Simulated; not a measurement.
# Charge states of V_Cl(1) in K₂SnCl₆

A Cl vacancy (V_Cl(1)) in K₂SnCl₆ (P2₁/c), in a supercell of 54 atoms, by PBEsol. The number in brackets tells inequivalent sites apart, in the order of the run's input. Formation energies are given with chemical potentials of the pure elements. For Cl this is the Cl-rich limit, where the defect costs the most; other conditions shift all charge states alike. Each straight piece belongs to one charge state, whose charge is the slope; dots mark the transition levels.

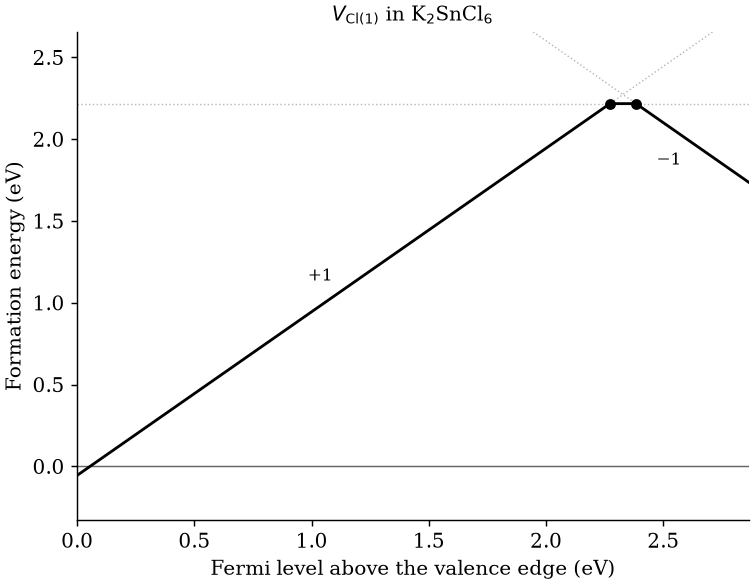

As the Fermi level rises through the gap, the lowest state goes +1 → 0 → −1. The transition levels are ε(+1/0) = 2.27 eV and ε(0/−1) = 2.38 eV, counted from the valence edge. The range of 0 is narrower than the shift that the finite-size corrections give these levels, so it is uncertain. The formation energy is negative below about 0.1 eV; the crystal would take up the defect until the Fermi level leaves that range.

Charge states from +1 to −1 were run. Charged states carry corrections for the periodic images and the potential's zero, of up to 0.39 eV. PBEsol gives a gap of 2.86 eV, probably less than the measured one, and it can misplace deep levels by several tenths of an eV. The host's structure is taken as given; whether K₂SnCl₆ has it at room conditions isn't tested.

Unless a measurement is named, the values are calculated.

Measured cost of this study's runs, whether or not they are used above, all on 4 threads of Arm Neoverse V2, shared host:

| run | level | formula | atoms | charge | k-mesh | cutoff | runs | wall time |
| --- | --- | --- | --- | --- | --- | --- | --- | --- |
| relaxation of atoms | PBEsol | K12Sn6Cl35 | 53 | -1 | 1×1×1 | 420 eV | 1 | 2.2 min |
| relaxation of atoms | PBEsol, spin-polarised | K12Sn6Cl35 | 53 | 0 | 1×1×1 | 420 eV | 1 | 2.6 min |
| relaxation of atoms | PBEsol | K12Sn6Cl35 | 53 | +1 | 1×1×1 | 420 eV | 1 | 3.8 min |
| relaxation of atoms | PBEsol | K2SnCl6 | 54 | 0 | 1×1×1 | 420 eV | 1 | 19 s |
| SCF and bands | PBEsol | K2SnCl6 | 18 | 0 | 5×4×3 | 420 eV | 2 | 2.2 min each |
| SCF, from a saved state | PBEsol | K12Sn6Cl35 | 53 | -1 | 2×2×2 | 420 eV | 1 | 100 s |
| SCF, from a saved state | PBEsol, spin-polarised | K12Sn6Cl35 | 53 | 0 | 2×2×2 | 420 eV | 2 | 3.6 to 4.4 min each |
| SCF and fields at the nuclei, from a saved state | PBEsol, spin-polarised | K12Sn6Cl35 | 53 | 0 | 2×2×2 | 420 eV | 1 | 3.3 min |
| SCF, from a saved state | PBEsol | K12Sn6Cl35 | 53 | +1 | 2×2×2 | 420 eV | 1 | 97 s |
| SCF | PBEsol | K2SnCl6 | 54 | 0 | 2×2×2 | 420 eV | 1 | 59 s |
| place-levels (post-processing) | PBEsol | K12Sn6Cl35 | 53 | 0 | – | – | 1 | 0.28 s |

Each time is that of one step. Some steps read the files of earlier runs, which need not all be listed here.
